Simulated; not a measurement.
# Rh: energy over volume and magnetic moment

Aim: map the energy of Rh (P6_3/mmc, No. 194; 2 atoms in the cell) over two coordinates, and find its wells, ridges and stiffness.

This is Rh in the hcp structure; at room conditions it is fcc.

Method: DFT LDA, scalar-relativistic, plane waves, PAW.

28 further runs of the same task are left out: 28 set aside as unsound or not needed.

**1. The starting structure**

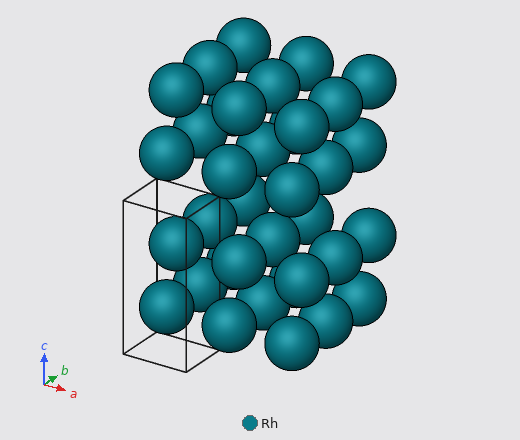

The starting structure, seen slightly off an axis (rhodium blue). 3×3×2 cells are drawn.

As a file:

```cif
data_structure
_symmetry_space_group_name_H-M 'P6_3/mmc'
_symmetry_Int_Tables_number 194
_cell_length_a 2.7310
_cell_length_b 2.7310
_cell_length_c 4.4285
_cell_angle_alpha 90.000
_cell_angle_beta 90.000
_cell_angle_gamma 120.000
_cell_volume 28.60
loop_
_atom_site_label
_atom_site_type_symbol
_atom_site_symmetry_multiplicity
_atom_site_Wyckoff_symbol
_atom_site_fract_x
_atom_site_fract_y
_atom_site_fract_z
_atom_site_occupancy
Rh1 Rh 2 c 0.66667 0.33333 0.75000 1
```

Source of the structure: the Materials Project (structure only).

**2. Probe: one point at the start**

File input.yaml:

```yaml
crystal:
  lattice:
    - [2.7309790422, 0.0, 0.0]
    - [-1.3654895211, 2.3650972278, 0.0]
    - [0.0, 0.0, 4.428489]
  atoms:
    - { symbol: Rh, position: [0.66666667, 0.33333333, 0.75] }
    - { symbol: Rh, position: [0.33333333, 0.66666667, 0.25] }
basis:
  ecutwfc: 420
kpoints:
  mp_grid: { grid: [9, 9, 4] }
hamiltonian:
  xc: lda
  pseudopotentials: { kind: paw, paw: { folder: soft_1 } }
scf:
  occupations: { method: gaussian, width: 0.1 }
output:
  forces: true
  stress: true
  eigenvalues: true
```

Launch:

```bash
$ dft run input.yaml --threads 2 --pin off --max-ram 4096MiB --backend cpu --events-out ev --progress --plain --runs-dir out
```

The program printed, cut to the lines that bear on the results:

```text
Warning: <dir> the record states the generating functional pbe (its physics header spells it `PBE`), which answers neither for hamiltonian.xc's functional nor for the lda family's — results may be inconsistent (PPs are generated against a specific XC)
Warning: RAYON_NUM_THREADS=2 ignored (pool sized by the plan → 2); use --threads N
[...]
Pseudopotentials: kind: paw
Pseudopotential: Rh, paw, valence charge 17, recommended cutoff 420 eV (normal), <dir>
Functional definition: SPW92
[...]
Crystal: 2 atoms, lattice volume = 28.604 Å³
Basis set: ecut = 420 eV, 573 PW (Γ)
Bands: 21, of which v1, the nominal top of the filled ones, is band 17 counted from 1 (16 counted from 0)
Symmetry: 24 space group operations
Space group: P63/mmc (ITA 194), of the structure as read, at distance tolerance 3.1e-5 Å
k-points: 36 of 324
[...]
SCF iter   1: F=—  HF=-12558.466769 eV  |F-HF|=—  |Δ(HF+E_count)|=         —  Δρ=1.19e-1  dr2=4.00e0  ethr=3.10e-3  ⟨swp⟩=4.3  Hψ=2875  notcnv=0
[...]
SCF iter   6: F=-12557.195779 eV  HF=-12557.195779 eV  |F-HF|=5.06e-10  |Δ(HF+E_count)|=   1.91e-8  Δρ=3.62e-6  dr2=1.18e-9  ethr=2.94e-10  ⟨swp⟩=5.9  Hψ=3041  notcnv=0
[...]
SCF converged after 6 iterations
Free energy (F): -12557.195779 eV
[...]
E sigma→0 (E₀):  -12557.190176 eV
Entropy (-TS):   -0.011206 eV (-5.603 meV/atom)
Fermi energy:    20.981319 eV
[...]
--- Forces (eV/Å), atoms counted from 1 ---
  atom   1  Rh    -0.00000000     0.00000000    -0.00000000
  atom   2  Rh     0.00000000    -0.00000000     0.00000000
[...]
--- Stress (GPa, compression-positive) ---
      -19.443666       0.000000      -0.000000
        0.000000     -19.443666      -0.000000
       -0.000000      -0.000000     -20.733845
  P = ⅓ Tr σ = -19.8737 GPa (-198.737 kbar)
--- Band table (eV; the first three rows and the last of 36) ---
[... band rows left out ...]
[...]
```

Wall time 1.1 s (2 threads of Arm Neoverse N1, shared host); peak memory 0.27 GiB.

Read-out: pressure -19.9 GPa, largest force 0.00 eV/Å, gap on this mesh none (metal). With stress or forces this large, a rough relaxation on a coarse mesh goes ahead of the careful one.

**3. A loose first relaxation**

Changes to input.yaml since step 2:

```diff
@@ -21 +21,6 @@
   eigenvalues: true
+relax:
+  adjacent_minimum: "off"
+  f_tol: 0.05
+  max_steps: 80
+  cell: { stress_tol: 0.5 }
```

Launch:

```bash
$ dft run input.yaml --threads 2 --pin off --max-ram 4096MiB --backend cpu --events-out ev --progress --plain --runs-dir out
```

The program printed:

```text
Warning: <dir> the record states the generating functional pbe (its physics header spells it `PBE`), which answers neither for hamiltonian.xc's functional nor for the lda family's — results may be inconsistent (PPs are generated against a specific XC)
Warning: RAYON_NUM_THREADS=2 ignored (pool sized by the plan → 2); use --threads N
Engine: dft, aarch64-unknown-linux-gnu
[... 3 set-up lines as earlier in the session ...]
  exchange = slater_x
  correlation = pw_c
Crystal: 2 atoms, lattice volume = 28.604 Å³
Basis set: ecut = 420 eV, 573 PW (Γ)
Bands: 21, of which v1, the nominal top of the filled ones, is band 17 counted from 1 (16 counted from 0)
[... 2 set-up lines as earlier in the session ...]
k-points: 36 of 324
Non-local potential: Rh, projectors of the file, l = 0: 3, l = 1: 2, l = 2: 2, l = 3: 1
PAW form: soft (Blöchl's): semilocal exchange-correlation on the pseudo side does not see the compensation charge
PAW frozen core: Rh, regenerated for the run's functional, and the local potential with it (the file was generated under x = pbe(κ = 0.804, μ = 0.2195149727645171), c = pbe(β = 0.06672455060314922))
PAW one-centre angular grid: Rh, 590 points (default); XC on 64 Gauss nodes
Initial density: superposition of atomic densities (chi_scale 0.1, normalization cell)
Initial wavefunctions: pseudopotential atomic-orbital guess
Functional: x = slater, c = lda
SCF iter   1: F=—  HF=-12558.466769 eV  |F-HF|=—  |Δ(HF+E_count)|=         —  Δρ=1.19e-1  dr2=4.00e0  ethr=3.10e-3  ⟨swp⟩=4.3  Hψ=2875  notcnv=0
preconditioner: auto → none  [insulator: Δε(μ)=0.113 eV  Ē_g=7.321 eV  σ=0.100 eV  W_gap=0.52  n_scr=8 (ndim 8)  ℏωp=29.5 eV  f_vac=0.000  D(μ)=1.61/eV (n_scr^D=22)  ε∞_Penn≈17.2]
SCF iter   2: F=—  HF=-12557.224523 eV  |F-HF|=—  |Δ(HF+E_count)|=    1.24e0  Δρ=2.51e-2  dr2=6.65e-2  ethr=3.10e-3  ⟨swp⟩=2.3  Hψ=1659  notcnv=0  defer=8
SCF iter   3: F=—  HF=-12557.199793 eV  |F-HF|=—  |Δ(HF+E_count)|=   2.47e-2  Δρ=9.51e-3  dr2=1.02e-2  ethr=1.96e-4  ⟨swp⟩=1.0  Hψ=860  notcnv=0  defer=8
SCF iter   4: F=—  HF=-12557.195773 eV  |F-HF|=—  |Δ(HF+E_count)|=   4.02e-3  Δρ=3.70e-4  dr2=9.79e-6  ethr=2.99e-5  ⟨swp⟩=2.1  Hψ=1324  notcnv=0  defer=8
SCF iter   5: F=—  HF=-12557.195779 eV  |F-HF|=—  |Δ(HF+E_count)|=   6.09e-6  Δρ=4.76e-5  dr2=1.55e-7  ethr=2.88e-8  ⟨swp⟩=1.6  Hψ=801  notcnv=0  defer=8
SCF iter   6: F=-12557.195779 eV  HF=-12557.195779 eV  |F-HF|=5.06e-10  |Δ(HF+E_count)|=   1.91e-8  Δρ=3.62e-6  dr2=1.18e-9  ethr=2.94e-10  ⟨swp⟩=5.9  Hψ=3041  notcnv=0
SCF 1 converged in 6 iterations: F = -12557.195779 eV  dr2 = 1.18e-9
relax step   1: F+E_penalty+E_count = -12557.19577892 eV  Δ(F+E_penalty+E_count) = +0.000e0 eV  max|allowed force component| = 4.395e-17 eV/Å  Δτ_max = 0.0000 Å  P = -19.874 GPa  Ω = 28.604 Å³  (6 SCF iters, dr2 threshold 1.00e-7 eV, accepted)
Crystal: 2 atoms, lattice volume = 24.758 Å³
Basis set: ecut = 420 eV, 513 PW (Γ)
Initial density: handed on by an earlier stage of this run
Initial wavefunctions: those handed on with the density
iter 1 solved again at ethr=7.66e-5 eV; its pass at ethr=3.10e-3 eV (dr2=2.60e-2 eV) is discarded
SCF iter   1: F=—  HF=-12557.212029 eV  |F-HF|=—  |Δ(HF+E_count)|=         —  Δρ=1.32e-2  dr2=2.56e-2  ethr=7.66e-5  ⟨swp⟩=1.0  Hψ=3955  notcnv=0
preconditioner: auto → none  [metal: Δε(μ)=0.011 eV  Ē_g=8.601 eV  σ=0.100 eV  W_gap=0.06  n_scr=8 (ndim 8)  ℏωp=31.7 eV  f_vac=0.000  D(μ)=1.51/eV (n_scr^D=22)]
SCF iter   2: F=—  HF=-12557.207810 eV  |F-HF|=—  |Δ(HF+E_count)|=   4.22e-3  Δρ=6.06e-3  dr2=2.81e-3  ethr=7.54e-5  ⟨swp⟩=2.1  Hψ=1059  notcnv=0
SCF iter   3: F=—  HF=-12557.208222 eV  |F-HF|=—  |Δ(HF+E_count)|=   4.11e-4  Δρ=1.22e-3  dr2=1.86e-4  ethr=8.27e-6  ⟨swp⟩=1.0  Hψ=756  notcnv=0
SCF iter   4: F=—  HF=-12557.208228 eV  |F-HF|=—  |Δ(HF+E_count)|=   5.82e-6  Δρ=8.94e-5  dr2=5.36e-7  ethr=5.47e-7  ⟨swp⟩=2.0  Hψ=1068  notcnv=0
iter 5 did not close the SCF: its close was put off for the readings that it lacked (scf_convergence_deferred on its scf_iter line)
SCF iter   5: F=-12557.208228 eV  HF=-12557.208228 eV  |F-HF|=1.17e-9  |Δ(HF+E_count)|=   1.84e-7  Δρ=5.05e-6  dr2=2.42e-9  ethr=1.58e-9  ⟨swp⟩=2.4  Hψ=1228  notcnv=0
SCF iter   6: F=-12557.208228 eV  HF=-12557.208228 eV  |F-HF|=7.28e-12  |Δ(HF+E_count)|=   1.33e-9  Δρ=7.14e-7  dr2=3.88e-11  ethr=7.11e-12  ⟨swp⟩=1.4  Hψ=2048  notcnv=0
SCF 2 converged in 6 iterations: F = -12557.208228 eV  dr2 = 3.88e-11
relax step   2: F+E_penalty+E_count = -12557.20822771 eV  Δ(F+E_penalty+E_count) = -1.245e-2 eV  max|allowed force component| = 1.850e-17 eV/Å  Δτ_max = 0.0000 Å  P = +25.642 GPa  Ω = 24.758 Å³  energy of the carried Pulay correction = +2.059e-3 eV  (6 SCF iters, dr2 threshold 2.00e-7 eV, accepted)
Crystal: 2 atoms, lattice volume = 26.787 Å³
Basis set: ecut = 420 eV, 537 PW (Γ)
iter 1 solved again at ethr=2.09e-5 eV; its pass at ethr=3.10e-3 eV (dr2=7.09e-3 eV) is discarded
SCF iter   1: F=—  HF=-12557.335258 eV  |F-HF|=—  |Δ(HF+E_count)|=         —  Δρ=6.95e-3  dr2=6.98e-3  ethr=2.09e-5  ⟨swp⟩=1.0  Hψ=3879  notcnv=0
preconditioner: auto → none  [metal: Δε(μ)=0.094 eV  Ē_g=7.871 eV  σ=0.100 eV  W_gap=0.42  n_scr=8 (ndim 8)  ℏωp=30.4 eV  f_vac=0.000  D(μ)=1.98/eV (n_scr^D=22)]
SCF iter   2: F=—  HF=-12557.334579 eV  |F-HF|=—  |Δ(HF+E_count)|=   6.79e-4  Δρ=3.33e-3  dr2=9.94e-4  ethr=2.05e-5  ⟨swp⟩=2.3  Hψ=1011  notcnv=0
SCF iter   3: F=—  HF=-12557.334733 eV  |F-HF|=—  |Δ(HF+E_count)|=   1.54e-4  Δρ=5.53e-4  dr2=7.11e-5  ethr=2.92e-6  ⟨swp⟩=1.0  Hψ=756  notcnv=0
SCF iter   4: F=—  HF=-12557.334724 eV  |F-HF|=—  |Δ(HF+E_count)|=   9.66e-6  Δρ=5.61e-5  dr2=2.10e-7  ethr=2.09e-7  ⟨swp⟩=2.0  Hψ=1079  notcnv=0
iter 5 did not close the SCF: its close was put off for the readings that it lacked (scf_convergence_deferred on its scf_iter line)
SCF iter   5: F=-12557.334724 eV  HF=-12557.334724 eV  |F-HF|=3.84e-10  |Δ(HF+E_count)|=   3.29e-9  Δρ=2.17e-6  dr2=7.27e-10  ethr=6.18e-10  ⟨swp⟩=2.5  Hψ=1308  notcnv=0
SCF iter   6: F=-12557.334724 eV  HF=-12557.334724 eV  |F-HF|=9.09e-12  |Δ(HF+E_count)|=  3.80e-10  Δρ=4.56e-7  dr2=2.52e-11  ethr=2.14e-12  ⟨swp⟩=1.0  Hψ=2239  notcnv=0
SCF 3 converged in 6 iterations: F = -12557.334724 eV  dr2 = 2.52e-11
relax step   3: F+E_penalty+E_count = -12557.33472380 eV  Δ(F+E_penalty+E_count) = -1.265e-1 eV  max|allowed force component| = 3.469e-17 eV/Å  Δτ_max = 0.0000 Å  P = -3.271 GPa  Ω = 26.787 Å³  energy of the carried Pulay correction = +9.364e-4 eV  (6 SCF iters, dr2 threshold 2.00e-7 eV, accepted)
Crystal: 2 atoms, lattice volume = 26.501 Å³
iter 1 solved again at ethr=3.57e-7 eV; its pass at ethr=3.10e-3 eV (dr2=1.21e-4 eV) is discarded
SCF iter   1: F=—  HF=-12557.337829 eV  |F-HF|=—  |Δ(HF+E_count)|=         —  Δρ=9.93e-4  dr2=1.65e-4  ethr=3.57e-7  ⟨swp⟩=2.0  Hψ=3844  notcnv=0
preconditioner: auto → none  [metal: Δε(μ)=0.010 eV  Ē_g=7.958 eV  σ=0.100 eV  W_gap=0.06  n_scr=8 (ndim 8)  ℏωp=30.6 eV  f_vac=0.000  D(μ)=1.87/eV (n_scr^D=22)]
SCF iter   2: F=—  HF=-12557.337800 eV  |F-HF|=—  |Δ(HF+E_count)|=   2.83e-5  Δρ=4.56e-4  dr2=1.82e-5  ethr=3.57e-7  ⟨swp⟩=2.0  Hψ=1060  notcnv=0
SCF iter   3: F=—  HF=-12557.337802 eV  |F-HF|=—  |Δ(HF+E_count)|=   1.57e-6  Δρ=8.96e-5  dr2=1.30e-6  ethr=5.35e-8  ⟨swp⟩=1.3  Hψ=864  notcnv=0
iter 4 did not close the SCF: its close was put off for the readings that it lacked (scf_convergence_deferred on its scf_iter line)
SCF iter   4: F=-12557.337802 eV  HF=-12557.337802 eV  |F-HF|=4.53e-10  |Δ(HF+E_count)|=   5.72e-8  Δρ=7.31e-6  dr2=3.83e-9  ethr=3.82e-9  ⟨swp⟩=2.0  Hψ=1064  notcnv=0
iter 5 did not close the SCF: its close was put off for the readings that it lacked (scf_convergence_deferred on its scf_iter line)
SCF iter   5: F=-12557.337802 eV  HF=-12557.337802 eV  |F-HF|=4.37e-11  |Δ(HF+E_count)|=  2.89e-10  Δρ=7.25e-7  dr2=4.99e-11  ethr=1.13e-11  ⟨swp⟩=2.5  Hψ=1230  notcnv=0
SCF iter   6: F=-12557.337802 eV  HF=-12557.337802 eV  |F-HF|=1.82e-12  |Δ(HF+E_count)|=  2.91e-11  Δρ=8.97e-8  dr2=7.99e-13  ethr=1.00e-12  ⟨swp⟩=1.0  Hψ=1658  notcnv=0
SCF 4 converged in 6 iterations: F = -12557.337802 eV  dr2 = 7.99e-13
relax step   4: F+E_penalty+E_count = -12557.33780197 eV  Δ(F+E_penalty+E_count) = -3.078e-3 eV  max|allowed force component| = 1.619e-17 eV/Å  Δτ_max = 0.0000 Å  P = +0.049 GPa  Ω = 26.501 Å³  energy of the carried Pulay correction = +1.089e-3 eV  (6 SCF iters, dr2 threshold 2.00e-7 eV, accepted)
Initial wavefunctions: pseudopotential atomic-orbital guess (no wavefunctions were taken with the density)
iter 1 solved again at ethr=2.48e-8 eV; its pass at ethr=3.10e-3 eV (dr2=8.43e-6 eV) is discarded
SCF iter   1: F=—  HF=-12557.336766 eV  |F-HF|=—  |Δ(HF+E_count)|=         —  Δρ=1.49e-4  dr2=5.17e-7  ethr=2.48e-8  ⟨swp⟩=3.0  Hψ=4956  notcnv=0
preconditioner: auto → none  [metal: Δε(μ)=0.010 eV  Ē_g=7.958 eV  σ=0.100 eV  W_gap=0.06  n_scr=8 (ndim 8)  ℏωp=30.6 eV  f_vac=0.000  D(μ)=1.88/eV (n_scr^D=22)]
SCF iter   2: F=—  HF=-12557.336766 eV  |F-HF|=—  |Δ(HF+E_count)|=   2.89e-7  Δρ=7.30e-5  dr2=1.11e-7  ethr=1.52e-9  ⟨swp⟩=1.1  Hψ=796  notcnv=0
SCF iter   3: F=—  HF=-12557.336766 eV  |F-HF|=—  |Δ(HF+E_count)|=   8.30e-8  Δρ=8.94e-6  dr2=6.58e-9  ethr=3.26e-10  ⟨swp⟩=1.0  Hψ=756  notcnv=0
iter 4 did not close the SCF: its close was put off for the readings that it lacked (scf_convergence_deferred on its scf_iter line)
SCF iter   4: F=-12557.336766 eV  HF=-12557.336766 eV  |F-HF|=7.28e-12  |Δ(HF+E_count)|=  6.77e-10  Δρ=5.76e-7  dr2=1.30e-11  ethr=1.93e-11  ⟨swp⟩=2.6  Hψ=1231  notcnv=0
iter 5 did not close the SCF: its close was put off for the readings that it lacked (scf_convergence_deferred on its scf_iter line)
SCF iter   5: F=-12557.336766 eV  HF=-12557.336766 eV  |F-HF|=1.82e-12  |Δ(HF+E_count)|=  1.64e-11  Δρ=8.62e-8  dr2=1.20e-12  ethr=1.00e-12  ⟨swp⟩=1.0  Hψ=756  notcnv=0
iter 6 did not close the SCF: its close was put off for the readings that it lacked (scf_convergence_deferred on its scf_iter line)
SCF iter   6: F=-12557.336766 eV  HF=-12557.336766 eV  |F-HF|=1.82e-12  |Δ(HF+E_count)|=  5.46e-12  Δρ=1.29e-8  dr2=3.39e-14  ethr=1.00e-12  ⟨swp⟩=1.0  Hψ=756  notcnv=0
iter 7 did not close the SCF: its close was put off for the readings that it lacked (scf_convergence_deferred on its scf_iter line)
SCF iter   7: F=-12557.336766 eV  HF=-12557.336766 eV  |F-HF|=1.82e-12  |Δ(HF+E_count)|=  1.82e-12  Δρ=2.27e-9  dr2=7.89e-16  ethr=1.00e-12  ⟨swp⟩=1.0  Hψ=756  notcnv=0
SCF iter   8: F=-12557.336766 eV  HF=-12557.336766 eV  |F-HF|=3.64e-12  |Δ(HF+E_count)|=  1.82e-12  Δρ=1.88e-10  dr2=8.49e-18  ethr=1.00e-12  ⟨swp⟩=1.0  Hψ=1656  notcnv=0
SCF 5 converged in 8 iterations: F = -12557.336766 eV  dr2 = 8.49e-18
relax step   5: F+E_penalty+E_count = -12557.33676598 eV  Δ(F+E_penalty+E_count) = +1.036e-3 eV  max|allowed force component| = 9.252e-18 eV/Å  Δτ_max = 0.0000 Å  P = +0.041 GPa  Ω = 26.501 Å³  stress off target by 6.37e-2 GPa  SCF on the basis re-selected at this cell (its energy is not comparable with the rows above)  (8 SCF iters)
basis re-selected at this cell: Δ(F+E_penalty+E_count) = +1.036e-3 eV, ΔP = -0.008 GPa vs the last step (what re-selecting the basis moved, of the pressure what is left beyond the Pulay correction that the steps carried, after the strain that the cell walked since its last selection, with what the two solves' SCF thresholds leave and, on support functions, any second-order correction that the steps lacked; it is no measure of the basis error at this ecutwfc). The dense FFT grid was sized anew with the basis: this SCF ran on 18×18×30 points, the steps before it on 20×20×30, so part of this shift can come from that change (see relax.cell in the input reference). This SCF's stress stands 6.37e-2 GPa from its target on what of the cell is left free (relax.cell.stress_tol is 5.00e-1 GPa) and its largest allowed force component is 9.25e-18 eV/Å (relax.f_tol is 5.00e-2 eV/Å): within both
SCF converged after 8 iterations
Free energy (F): -12557.336766 eV
Harris-Foulkes:  -12557.336766 eV  (|F-HF|=3.64e-12)
Internal energy: -12557.327377 eV  (E = F + TS)
E sigma→0 (E₀):  -12557.332071 eV
Entropy (-TS):   -0.009389 eV (-4.695 meV/atom)
Fermi energy:    23.171813 eV
--- Per-component energies (eV) ---
  E_band       = -147.310619
  E_kinetic    = 1077.867208
  E_local      = -2862.905137  (includes V_loc(G=0)·N_el)
  E_nonlocal   = 607.940549
  E_hartree    = 1060.956143
  E_xc         = -402.693819
  E_vxc        = -507.481348  (∫ρ·V_xc dr)
  E_paw        = -6960.623128  (= ΣΔE_a)
  E_vpaw       = -584.644140  (= ΣTr[D̂ρ^β])
  E_aug_tail   = -0.000037  (compensation charges beyond the density's cutoff)
  E_ewald      = -5079.114120
  E_core_change = 1.244964  (= ΣΔE_core)
  E_smearing   = -0.009389  (= −TS)
  E_closure    = -0.000000  (closes the sum)
  Σ components = -12557.336766   (vs F -12557.336766, Δ=0.00e0)
--- Forces (eV/Å), atoms counted from 1 ---
  atom   1  Rh    -0.00000000     0.00000000    -0.00000000
  atom   2  Rh     0.00000000     0.00000000     0.00000000
  max |Σ_I F_I| component: 1.39e-17 eV/Å
--- Stress (GPa, compression-positive) ---
        0.029422      -0.000000       0.000000
        0.000000       0.029422      -0.000000
        0.000000      -0.000000       0.063698
  P = ⅓ Tr σ = 0.0408 GPa (0.408 kbar)
--- Band table (eV; the first three rows and the last of 36) ---
  k-point 0: bands = ["-55.6762", "-55.5370", "-24.0028", "-23.2669", "-23.2669", "-23.1453", "-23.1453", "-23.1416", "14.8513", "16.6877", "19.9510", "20.0140", "20.0140", "20.5761", "20.5761", "21.2225", "21.2225", "23.4130", "23.4130", "23.9016", "32.1918"]
  k-point 1: bands = ["-55.6560", "-55.5576", "-23.8804", "-23.2717", "-23.2492", "-23.2492", "-23.1632", "-23.1632", "15.4845", "16.8463", "19.7230", "19.8382", "19.8382", "20.3032", "20.3032", "21.8348", "21.8348", "22.0056", "23.3403", "23.3403", "34.8435"]
  k-point 2: bands = ["-55.6070", "-55.6070", "-23.5799", "-23.5799", "-23.2063", "-23.2063", "-23.2063", "-23.2063", "16.7151", "16.7151", "19.8353", "19.8353", "19.9001", "19.9001", "19.9001", "19.9001", "22.8014", "22.8014", "22.8014", "22.8014", "38.1357"]
  k-point 35: bands = ["-55.5106", "-55.5106", "-23.8210", "-23.8210", "-23.6403", "-23.6403", "-23.2970", "-23.2970", "18.0994", "18.0994", "18.6823", "18.6823", "19.9235", "19.9235", "21.2685", "21.2685", "23.4896", "23.4896", "30.9850", "30.9850", "33.1701"]
--- Relaxed structure (4 steps of the walk, 4 accepted, 1 SCFs on fresh bases) ---
  F+E_penalty+E_count = -12557.33676598 eV   max|allowed force component| = 9.252e-18 eV/Å   (the final SCF, on the basis selected at the relaxed cell)
  cell:  # Å, volume = 26.5009 Å³
    - [2.6646412818517757, 3.439652241699461e-34, 4.586202988932615e-34]
    - [-1.3323206409258879, 2.3076470420563684, -2.2364765451493826e-18]
    - [7.436874898780334e-34, -4.1876552315244866e-18, 4.309746423615239]
  atoms:
    - { symbol: Rh, position: [0.6666666666666666, 0.3333333333333333, 0.75] }
    - { symbol: Rh, position: [0.3333333333333333, 0.6666666666666666, 0.25] }
```

Wall time 5.6 s (2 threads of Arm Neoverse N1, shared host); peak memory 0.28 GiB.

Relaxation path:

```csv
step,E - E(step 1) (eV/cell),largest force component (eV/Å),pressure (GPa),volume (Å³)
1,0.0000,0.0000,-19.87,28.60
2,-0.0124,0.0000,25.64,24.76
3,-0.1389,0.0000,-3.27,26.79
4,-0.1420,0.0000,0.05,26.50
5,-0.1410,0.0000,0.04,26.50
```

Step 1 is the start. Step 5 repeats the geometry before it on a plane-wave basis chosen anew for that cell, so its energy need not be comparable with the rows above.

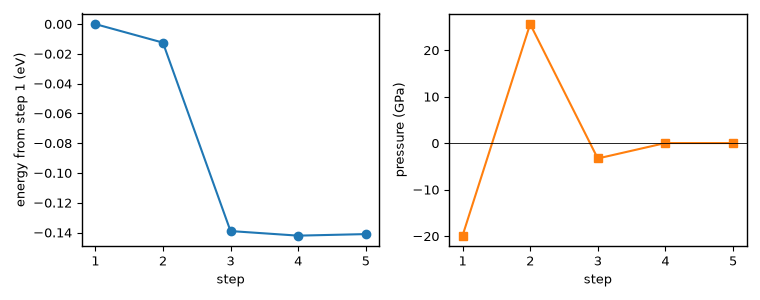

Energy and pressure along the relaxation.

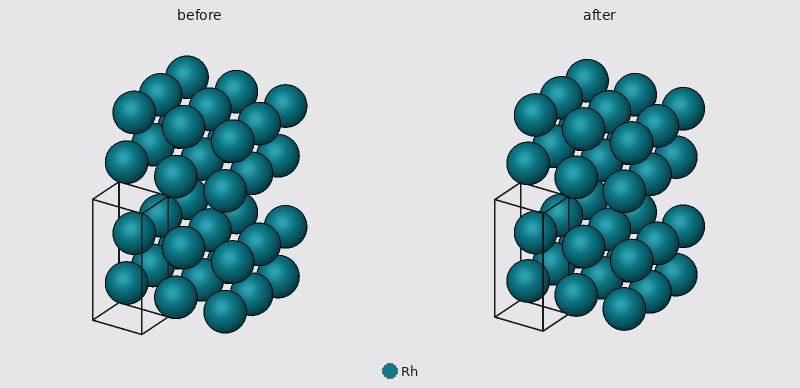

Before and after, at one scale.

|  | before | after | change |
| --- | --- | --- | --- |
| a (Å) | 2.731 | 2.665 | -2.4 % |
| b (Å) | 2.731 | 2.665 | -2.4 % |
| c (Å) | 4.428 | 4.310 | -2.7 % |
| volume (Å³/atom) | 14.30 | 13.25 | -7.4 % |
| shortest distance (Å) | 2.718 | 2.648 | -2.6 % |
| space group (0.01 Å) | P6_3/mmc | P6_3/mmc | same |

Forces and stress were held to the start's 24 operations: a distortion of lower symmetry was not tested.

(Part 1 of 3 ends here.)
